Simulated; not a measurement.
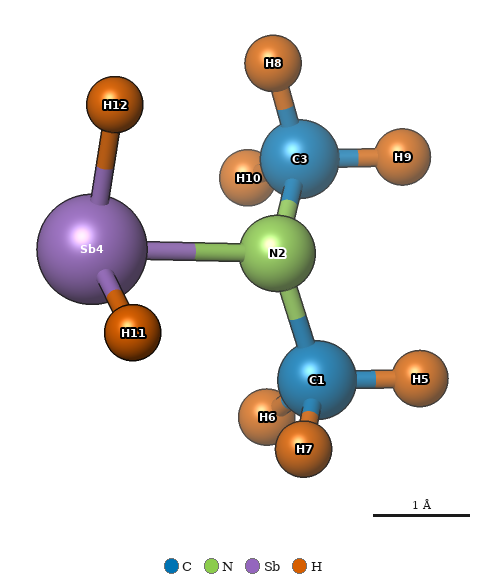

**Figure 1.** The structure as given in the input (ball-and-stick view, seen at a tilt; atoms are numbered from 1 in the order of the input). Sticks mark near contacts.

# C2H8NSb: single-point calculation

System: C2H8NSb.
Method: RKS wB97/def2-SVPD.

The geometry comes from this level: PBE0-D4/def2-TZVP.

The input
```yaml
crystal:
  periodic: [false, false, false]
  atoms:
    - {symbol: C, position_ang: [-0.215674, 1.224793, -0.604854]}
    - {symbol: N, position_ang: [0.168959, -0.106754, -0.193859]}
    - {symbol: C, position_ang: [0.940402, -0.084149, 1.028546]}
    - {symbol: Sb, position_ang: [-1.422405, -1.413524, -0.114594]}
    - {symbol: H, position_ang: [0.686063, 1.829096, -0.763489]}
    - {symbol: H, position_ang: [-0.842755, 1.764765, 0.126719]}
    - {symbol: H, position_ang: [-0.756440, 1.189603, -1.554609]}
    - {symbol: H, position_ang: [1.261006, -1.094771, 1.296048]}
    - {symbol: H, position_ang: [1.845309, 0.516533, 0.874277]}
    - {symbol: H, position_ang: [0.409099, 0.347500, 1.895373]}
    - {symbol: H, position_ang: [-1.594904, -1.438574, -1.819255]}
    - {symbol: H, position_ang: [-0.401659, -2.789719, -0.136404]}
basis:
  gaussian: {orbitals: def2-SVPD, nuclear_model: gaussian}
hamiltonian: {xc: {name: wB97}}
```

Run as:
```bash
dft run in.yaml --threads 4 --pin off --events-out ev --progress --plain --max-ram 10444MiB
```

Log
```
Functional definition: wB97
  name "wB97"
  cite "Chai & Head-Gordon, J. Chem. Phys. 128, 084106 (2008) doi:10.1063/1.2834918"
  cite "Becke, J. Chem. Phys. 107, 8554 (1997) doi:10.1063/1.475007"
  parameter omega = 0.4/bohr
  parameter cx1 = 1.13116
  parameter cx2 = -2.74915
  parameter cx3 = 12.0900
  parameter cx4 = -5.71642
  parameter css1 = -2.55352
  parameter css2 = 11.8926
  parameter css3 = -26.9452
  parameter css4 = 17.0927
  parameter cos1 = 3.99051
  parameter cos2 = -17.0066
  parameter cos3 = 1.07292
  parameter cos4 = 8.88211
  # The coefficients of nought are those of the uniform gas.
  exchange = spin_sum(e_x_unif_sr(omega)*poly(b97_u_x, 1, cx1, cx2, cx3, cx4)) + exact_x_lr(omega)
  correlation = spin_sum(e_c_pw_same_spin*poly(b97_u_same, 1, css1, css2, css3, css4))
      + integral(e_c_pw_opposite_spin*poly(b97_u_opposite, 1, cos1, cos2, cos3, cos4))
1389 factors; their error is unknown
672 factors; integrals over basis functions are off by at most 1.5e-5 eV
mean field evaluation 1: about -10226.0446 eV, gradient 3.4e1 eV
mean field evaluation 2: about -10226.4260 eV, gradient 3.3e1 eV
mean field evaluation 4: about -10228.8752 eV, gradient 1.6e0 eV
mean field evaluation 8: about -10228.8703 eV, gradient 7.3e-2 eV
mean field evaluation 16: about -10228.8095 eV, gradient 7.3e-5 eV
mean field -10228.80945243 eV, -375.9018140406 hartree, gradient 2.1e-5 eV, S^2 0.000000; 0 other end points of the search recorded, 0 dependent functions left out
reference -10228.80944131 eV, -375.9018136320 hartree; 25, 25 occupied and 131, 131 virtual orbitals, 1389 factors
Total energy: -10228.80944131 eV, -375.9018136320 hartree
```

Summary

```tsv
quantity	value
outcome	converged
total energy	−10228.8094 eV
SCF solution under orbital rotations	stable
hardware	4 threads of Arm Neoverse V2, 23 GiB of memory available, shared host
wall time	4.5 s (CPU time 17 s)
peak memory	0.48 GiB
```
